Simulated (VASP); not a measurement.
# Bands of KI along high-symmetry lines, by element

KI in the cubic space group Fm3̄m, with a = 7.049 Å. Calculated in VASP with the LDA functional and spin–orbit coupling (a plane-wave cutoff of 350 eV and 6 × 6 × 6 k-points). The size of the dots shows how much of each state lies on each element, as shares of the weight projected on atoms.

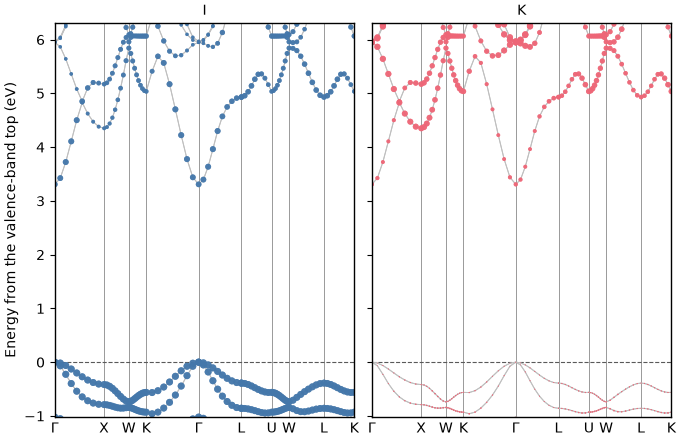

At the valence-band top, at Γ, nearly all of the weight lies on I. At the conduction-band bottom, at Γ, 65 % of the weight lies on I and 35 % on K. Both band edges lie at Γ on this path. The smallest gap on the path, 3.31 eV, is a vertical one to within 0.01 eV. Gaps from LDA tend to fall short of measured ones, often by a third or more.

Cost of the run (VASP, SCF and bands, LDA, spin-orbit, KI, 2 atoms, k-mesh 6×6×6, cutoff 350 eV): 30 s of wall time on 4 MPI ranks of Intel Xeon 6975P-C (Granite Rapids), shared host.
